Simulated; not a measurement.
# CdS: band gap under strain

Hawleyite (CdS) (space group F4̄3m, No. 216), with a = 5.879 Å. The plane perpendicular to [001] was stretched or squeezed and the cell left free along [001], as in a thin film on a substrate; bands by the unnamed code with r²SCAN. The gap is that between the band edges, searched over the whole zone.

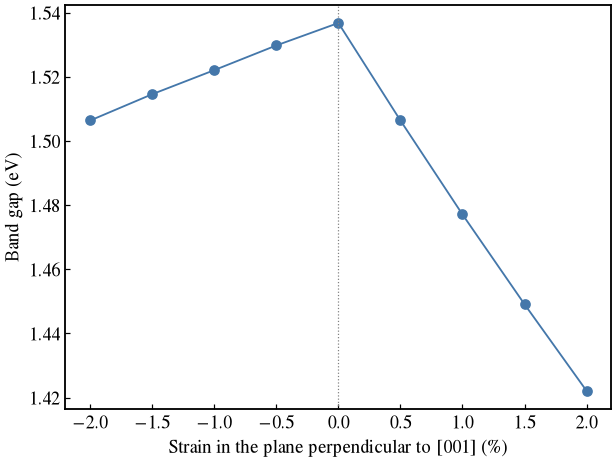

The gap is 1.54 eV without strain. At 0.5 % of compression it narrows by 7 meV, at 0.5 % of stretching it narrows by 30 meV. The two slopes differ since strain splits band edges that are degenerate in the cubic crystal. Gaps from r²SCAN tend to fall short of measured ones. Spin–orbit coupling is left out. CdS usually takes another structure.

Unless a measurement is named, the values are calculated.

Wall times in the study that this comes from, which may hold more runs than are used here (unnamed code, r2SCAN, CdS, 2 atoms, k-mesh 6×6×6, cutoff 500 eV), all on 4 threads of Arm Neoverse V1, shared host:

| run | dense mesh | runs | wall time |
| --- | --- | --- | --- |
| SCF | – | 16 | 1.4 to 2.3 s each |
| cell relaxation | – | 2 | 3.8 to 4 s each |
| SCF, dense-mesh levels and bands, from a saved state | 12×12×12 | 9 | 4.4 to 8.5 s each |
| SCF and states at listed k-points, from a saved state | – | 9 | 4.6 to 5.4 s each |

Each time is that of one step. Some steps read the files of earlier runs, which need not all be listed here.
